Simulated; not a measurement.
FePt: single-point calculation

FePt (P4/mmm, 2 atoms in the cell), computed with DFT PBE, scalar-relativistic, plane waves, PAW, spin-polarised.

The structure derives from a Materials Project entry. It belongs to a series of runs on one base structure; here: structure listed in a database for this formula (P4/mmm, No. 123). Figures and captions count atoms from 1; the log counts them from 0 in places.

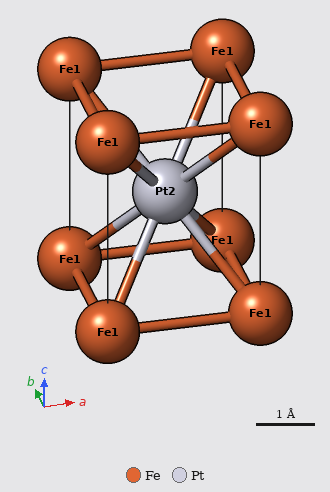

The input geometry (ball-and-stick view of the cell of the calculation, seen at an oblique angle; atoms are numbered from 1 in the order of the input). Near neighbours in the crystal (not all of them lie inside the picture): Fe has 4 Fe at 2.73 Å and 8 Pt at 2.69 Å; Pt has 8 Fe at 2.69 Å and 4 Pt at 2.73 Å.

Input file:
```yaml
crystal:
  lattice:
    - [2.72800402, 0.0, 0.0]
    - [0.0, 2.72800402, 0.0]
    - [0.0, 0.0, 3.73735627]
  atoms:
    - { symbol: Fe, position: [0.0, 0.0, 0.0], spin: 4.0 }
    - { symbol: Pt, position: [0.5, 0.5, 0.5] }
basis:
  ecutwfc: 420
kpoints:
  mp_grid: { grid: [6, 6, 6] }
hamiltonian:
  xc: pbe
scf:
  occupations: { method: gaussian, width: 0.1 }
  lower_state_search: "off"
output:
  forces: true
  stress: true
  eigenvalues: true
  populations: true
magnetization:
  spin_polarized: true
```

Launched with:
```bash
dft run input.yaml --threads 1 --pin off --max-ram 2560MiB --backend cpu --events-out ev --progress --plain --runs-dir out
```

What the program printed:
```
Engine: dft, aarch64-unknown-linux-gnu
Pseudopotentials: kind: paw
Pseudopotential: Fe, paw, valence charge 16, recommended cutoff 420 eV (normal), Fe.paw
Pseudopotential: Pt, paw, valence charge 18, recommended cutoff 420 eV (normal), Pt.paw
Functional definition: PBE
  parameter kappa = 0.804
  parameter beta = 0.06672455060314922
  exchange = pbe_x(kappa = kappa, mu = beta*pi^2/3)
  correlation = pbe_c(beta = beta)
Crystal: 2 atoms, lattice volume = 27.813 Å³
Basis set: ecut = 420 eV, 545 PW (Γ), exchange–correlation on 40×40×50 points (8 copies of the dense FFT grid, shifted against one another)
Bands: 23, of which v1, the nominal top of the filled ones, is band 17 counted from 1 (16 counted from 0)
Symmetry: 16 space group operations
Space group: P4/mmm (ITA 123), of the structure as read, at distance tolerance 3.0e-5 Å
Magnetic group: BNS 123.339 (UNI 999), of the structure as read, at distance tolerance 3.0e-5 Å
k-points: 40 of 216
Non-local potential: Fe, projectors of the file, l = 0: 3, l = 1: 2, l = 2: 3, l = 3: 1
Non-local potential: Pt, projectors of the file, l = 0: 3, l = 1: 2, l = 2: 2, l = 3: 1
PAW form: soft (Blöchl's): semilocal exchange-correlation on the pseudo side does not see the compensation charge
PAW one-centre angular grid: Fe, 590 points (default); XC on 64 Gauss nodes
PAW one-centre angular grid: Pt, 590 points (default); XC on 64 Gauss nodes
Initial density: superposition of atomic densities (chi_scale 0.1, normalization cell)
Starting moments: Σ|m| = 4 μB on 1 of 2 sites
Initial wavefunctions: pseudopotential atomic-orbital guess
Functional: x = pbe(κ = 0.804, μ = 0.2195149727645171), c = pbe(β = 0.06672455060314922)
SCF iter   1: F=—  HF=-17005.463976 eV  |F-HF|=—  |Δ(HF+E_count)|=         —  Δρ=1.88e-1 (↑6.98e-2 ↓1.88e-1)  dr2=1.88e1  dr2_m=2.45e0  M=2.550 μB ∫|m|=2.646 μB  β_m=0.30  ethr=3.10e-3  ⟨swp⟩=4.6  Hψ=6748  notcnv=0
preconditioner: auto → none  [metal: Δε(μ)=0.021 eV  Ē_g=9.473 eV  σ=0.100 eV  W_gap=0.12  n_scr=6 (ndim 8)  ℏωp=29.9 eV  f_vac=0.000  D(μ)=2.43/eV (n_scr^D=28)  sad-step TF]
SCF iter   2: F=—  HF=-17004.274667 eV  |F-HF|=—  |Δ(HF+E_count)|=    1.19e0  Δρ=8.57e-2 (↑8.57e-2 ↓3.76e-2)  dr2=2.25e0  dr2_m=3.16e-1  M=3.540 μB ∫|m|=3.636 μB  β_m=0.30  ethr=3.10e-3  ⟨swp⟩=3.1  Hψ=4068  notcnv=0  defer=92
SCF iter   3: F=—  HF=-17003.857314 eV  |F-HF|=—  |Δ(HF+E_count)|=   4.17e-1  Δρ=4.06e-2 (↑4.06e-2 ↓3.69e-2)  dr2=5.32e-2  dr2_m=3.47e-1  M=3.444 μB ∫|m|=3.562 μB  β_m=0.30  ethr=3.10e-3  ⟨swp⟩=2.6  Hψ=3624  notcnv=0  defer=111
SCF iter   4: F=—  HF=-17003.911856 eV  |F-HF|=—  |Δ(HF+E_count)|=   5.45e-2  Δρ=2.98e-2 (↑2.86e-2 ↓2.98e-2)  dr2=1.52e-2  dr2_m=2.05e-1  M=3.417 μB ∫|m|=3.544 μB  β_m=0.30  ethr=1.57e-4  ⟨swp⟩=2.1  Hψ=2534  notcnv=0  defer=111
Mixer restart at iter 4: flushing history
spin-set hold released at iteration 4 (the charge has settled, or the pull on large starting moments outlasts its swing): the magnetisation degrees of freedom join the quasi-Newton model from the next iteration; the mixer history was flushed
SCF iter   5: F=—  HF=-17003.944157 eV  |F-HF|=—  |Δ(HF+E_count)|=   3.23e-2  Δρ=2.31e-2 (↑2.31e-2 ↓1.99e-2)  dr2=1.06e-2  dr2_m=1.11e-1  M=3.413 μB ∫|m|=3.547 μB  β_m=0.65  ethr=4.48e-5  ⟨swp⟩=1.6  Hψ=1961  notcnv=0  defer=111
SCF iter   6: F=—  HF=-17004.148710 eV  |F-HF|=—  |Δ(HF+E_count)|=   2.05e-1  Δρ=5.50e-2 (↑1.80e-2 ↓5.50e-2)  dr2=1.79e0  dr2_m=9.89e-2  M=3.214 μB ∫|m|=3.358 μB  β_m=0.29  ethr=3.12e-5  ⟨swp⟩=2.6  Hψ=3714  notcnv=0  defer=116  recentre
SCF iter   7: F=—  HF=-17003.985225 eV  |F-HF|=—  |Δ(HF+E_count)|=   1.63e-1  Δρ=7.34e-3 (↑7.34e-3 ↓4.81e-3)  dr2=2.23e-3  dr2_m=9.24e-3  M=3.360 μB ∫|m|=3.512 μB  β_m=0.57  ethr=3.12e-5  ⟨swp⟩=2.2  Hψ=4019  notcnv=0  defer=107
SCF iter   8: F=—  HF=-17003.988611 eV  |F-HF|=—  |Δ(HF+E_count)|=   3.39e-3  Δρ=1.59e-3 (↑9.28e-4 ↓1.59e-3)  dr2=7.45e-4  dr2_m=2.29e-4  M=3.331 μB ∫|m|=3.491 μB  β_m=0.79  ethr=6.55e-6  ⟨swp⟩=1.9  Hψ=2503  notcnv=0  defer=103
SCF iter   9: F=—  HF=-17003.988759 eV  |F-HF|=—  |Δ(HF+E_count)|=   1.48e-4  Δρ=7.92e-4 (↑7.86e-4 ↓7.92e-4)  dr2=5.29e-4  dr2_m=4.08e-6  M=3.329 μB ∫|m|=3.488 μB  β_m=0.66  ethr=2.19e-6  ⟨swp⟩=2.3  Hψ=2586  notcnv=0  defer=103
SCF iter  10: F=—  HF=-17003.988694 eV  |F-HF|=—  |Δ(HF+E_count)|=   6.49e-5  Δρ=3.45e-4 (↑2.34e-4 ↓3.45e-4)  dr2=1.07e-4  dr2_m=5.40e-6  M=3.330 μB ∫|m|=3.489 μB  β_m=0.67  ethr=1.56e-6  ⟨swp⟩=2.4  Hψ=2385  notcnv=0  defer=103
SCF iter  11: F=—  HF=-17003.988679 eV  |F-HF|=—  |Δ(HF+E_count)|=   1.44e-5  Δρ=1.21e-4 (↑7.56e-5 ↓1.21e-4)  dr2=4.77e-7  dr2_m=2.22e-6  M=3.330 μB ∫|m|=3.489 μB  β_m=0.83  ethr=3.13e-7  ⟨swp⟩=1.5  Hψ=1891  notcnv=0  defer=103
SCF iter  12: F=—  HF=-17003.988676 eV  |F-HF|=—  |Δ(HF+E_count)|=   3.34e-6  Δρ=8.53e-5 (↑4.14e-5 ↓8.53e-5)  dr2=1.05e-6  dr2_m=9.75e-7  M=3.330 μB ∫|m|=3.488 μB  β_m=0.80  ethr=2.94e-10  ⟨swp⟩=8.1  Hψ=8456  notcnv=0
SCF iter  13: F=—  HF=-17003.988676 eV  |F-HF|=—  |Δ(HF+E_count)|=   9.97e-8  Δρ=3.83e-5 (↑1.08e-5 ↓3.83e-5)  dr2=4.14e-7  dr2_m=1.30e-7  M=3.330 μB ∫|m|=3.488 μB  β_m=0.90  ethr=1.40e-9  ⟨swp⟩=1.4  Hψ=1867  notcnv=0
SCF iter  14: F=-17003.988676 eV  HF=-17003.988676 eV  |F-HF|=4.50e-9  |Δ(HF+E_count)|=   2.57e-8  Δρ=4.33e-6 (↑4.33e-6 ↓3.22e-6)  dr2=6.22e-9  dr2_m=1.89e-9  M=3.330 μB ∫|m|=3.488 μB  ethr=2.94e-10  ⟨swp⟩=2.7  Hψ=5698  notcnv=0
SCF 1 converged in 14 iterations: F = -17003.988676 eV  dr2 = 6.22e-9
  greatest PAW one-centre occupation: 1.003 electrons in one spin orbital (limit 2), on the Fe atom at site 0 (counted from 0), in its partial waves of l = 1
```

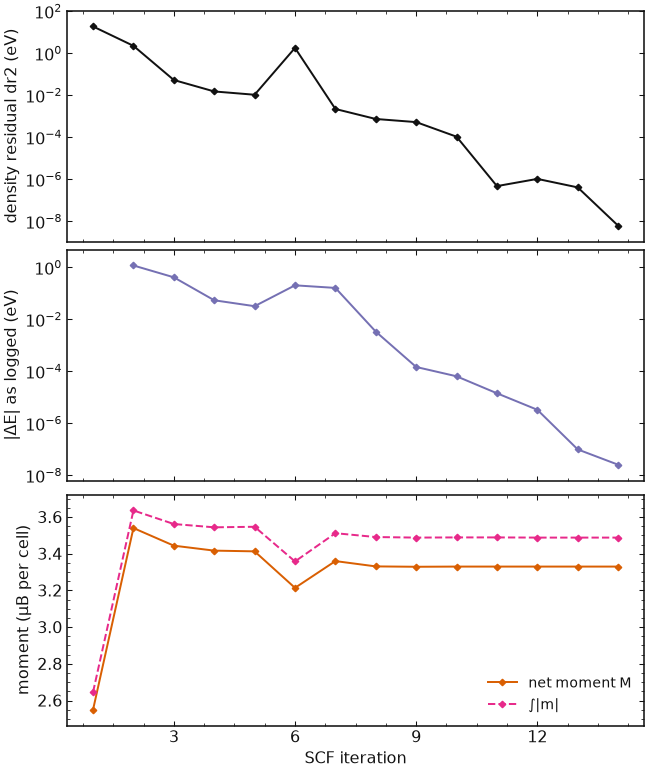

Convergence of the self-consistent field: density residual dr2, size of the energy change and magnetic moment against the SCF iteration. The residual falls unevenly and jumps up by a factor of two or more 2 times on the way down. The net moment goes from 2.5 to 3.3 μB per cell.

```
SCF converged after 14 iterations
Magnetization: 3.3296 μB (18.6648 up, 15.3352 down)
Absolute magnetization: 3.4890 μB (∫|ρ↑−ρ↓|, with the PAW one-centre terms)
Spin contamination: 0.0774 ħ² per cell (⟨S²⟩ above its minimum at these occupations)
Per-site moments (μB) at R_I (Å): [(2.9845126109887126, 1.1078494413691167), (0.40221166787604234, 1.1078494413691167)]
Free energy (F): -17003.988676 eV
Harris-Foulkes:  -17003.988676 eV  (|F-HF|=4.50e-9)
Internal energy: -17003.979311 eV  (E = F + TS)
E sigma→0 (E₀):  -17003.983993 eV
Entropy (-TS):   -0.009365 eV (-4.683 meV/atom)
Fermi energy:    20.351453 eV
--- Per-component energies (eV) ---
  E_band       = -373.624823
  E_kinetic    = 983.934275
  E_local      = -3668.260304  (includes V_loc(G=0)·N_el)
  E_nonlocal   = 422.059797
  E_hartree    = 1466.300474
  E_xc         = -378.961067
  E_vxc        = -453.670237  (∫ρ·V_xc dr)
  E_paw        = -10822.188984  (= ΣΔE_a)
  E_vpaw       = -590.290248  (= ΣTr[D̂ρ^β])
  E_aug_tail   = 0.001086  (compensation charges beyond the density's cutoff)
  E_ewald      = -5006.864588
  E_smearing   = -0.009365  (= −TS)
  E_closure    = 0.000000  (closes the sum)
  Σ components = -17003.988676   (vs F -17003.988676, Δ=0.00e0)
--- Forces (eV/Å), atoms counted from 1 ---
  atom   1  Fe    -0.00000000    -0.00000000     0.00000000
  atom   2  Pt     0.00000000     0.00000000     0.00000000
  max |Σ_I F_I| component: 4.83e-29 eV/Å
--- Stress (GPa, compression-positive) ---
        0.790966       0.000000       0.000000
        0.000000       0.790966       0.000000
        0.000000       0.000000       3.462590
  P = ⅓ Tr σ = 1.6815 GPa (16.815 kbar)
--- Band table (eV; the first three rows and the last of 80) ---
  k-point 0 ↑: bands = ["-78.2831", "-68.4946", "-34.7181", "-34.4005", "-34.4005", "-32.4887", "-32.4003", "-32.4003", "10.7795", "14.0380", "14.2220", "16.9214", "16.9214", "17.4560", "18.2451", "18.4275", "19.8277", "19.9471", "19.9471", "22.5444", "29.9436", "31.9460", "31.9460"]
  k-point 1 ↑: bands = ["-78.2830", "-68.4946", "-34.7157", "-34.3999", "-34.3999", "-32.4939", "-32.4009", "-32.4009", "11.1173", "14.1818", "14.3181", "17.0596", "17.0596", "17.3088", "18.2663", "18.3009", "19.6368", "19.6368", "19.7607", "21.0707", "31.8117", "32.6464", "32.6464"]
  k-point 2 ↑: bands = ["-78.2830", "-68.4947", "-34.7108", "-34.3987", "-34.3987", "-32.5043", "-32.4023", "-32.4023", "11.9893", "14.4864", "14.5418", "16.9843", "17.4659", "17.4659", "17.8870", "18.4309", "18.7608", "18.9154", "18.9154", "19.6084", "34.4807", "34.4807", "34.8809"]
  k-point 39 ↓: bands = ["-78.0008", "-65.0495", "-32.3642", "-32.3642", "-32.1369", "-31.2208", "-31.2004", "-31.2004", "14.4948", "15.7321", "15.7321", "18.4620", "18.8624", "19.0483", "19.0483", "21.1776", "21.2975", "22.1244", "27.9266", "27.9266", "28.8445", "29.1191", "29.2000"]
--- Löwdin populations: 2 sites ---
  site symbol       q [e]    m [muB]
     0     Fe     15.5715     2.9707
     1     Pt     18.0367     0.4392
  spilling = 0.011524 (of n_electrons = 34.000000)
```

File populations.tsv:
```
# site	symbol	l	j	q_up	q_dn
# orbitals = lowdin
# n_electrons = 34.000000
# spilling = 0.011524
0	Fe	0_3S	-	0.995083	0.995670
0	Fe	0_4S	-	0.424968	0.454195
0	Fe	1_3P	-	2.999351	2.999145
0	Fe	2_3D	-	4.851690	1.851422
1	Pt	0_5S	-	0.991321	0.991057
1	Pt	0_6S	-	0.523582	0.548199
1	Pt	1_5P	-	2.998128	2.997740
1	Pt	2_5D	-	4.724896	4.261740
```

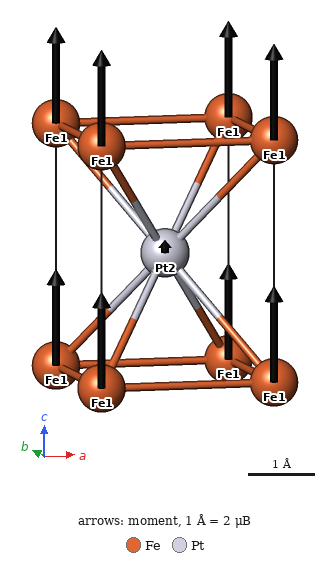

Magnetic moments of the sites as black arrows (ball-and-stick view of the cell of the calculation, seen slightly off an axis; atoms are numbered from 1 in the order of the input); small moments hardly show. The run is collinear, so the axis drawn is arbitrary. Site moments: Fe1 (2.98 μB); Pt2 (0.40 μB). They are counted near the atoms and needn't add up to the moment of the cell.

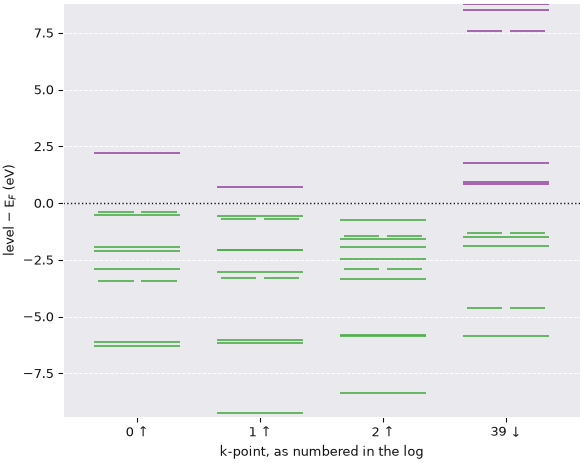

Kohn–Sham levels near the Fermi level (dotted) at the few k-points that the log prints; levels within 0.02 eV of each other stand side by side. The system is metallic on the full mesh.

Key numbers:

```json
{"quantity": "outcome", "value": "converged"}
{"quantity": "space group (tolerance 0.01 Å)", "value": "P4/mmm (123)"}
{"quantity": "electrons treated", "value": "34"}
{"quantity": "free energy", "value": "−17003.9887 eV"}
{"quantity": "Fermi energy", "value": "20.351 eV"}
{"quantity": "gap on the k-point mesh", "value": "none (metallic)"}
{"quantity": "net moment of the cell", "value": "3.33 μB"}
{"quantity": "integrated absolute moment", "value": "3.49 μB"}
{"quantity": "pressure", "value": "1.68 GPa"}
{"quantity": "largest force (length of the vector)", "value": "under 0.001 eV/Å"}
{"quantity": "hardware", "value": "1 thread of Arm Neoverse V2, 24 GiB of memory available, shared host"}
{"quantity": "wall time", "value": "4.1 s"}
{"quantity": "peak memory", "value": "0.31 GiB"}
```

Spin–orbit coupling is left out, which matters for Pt.
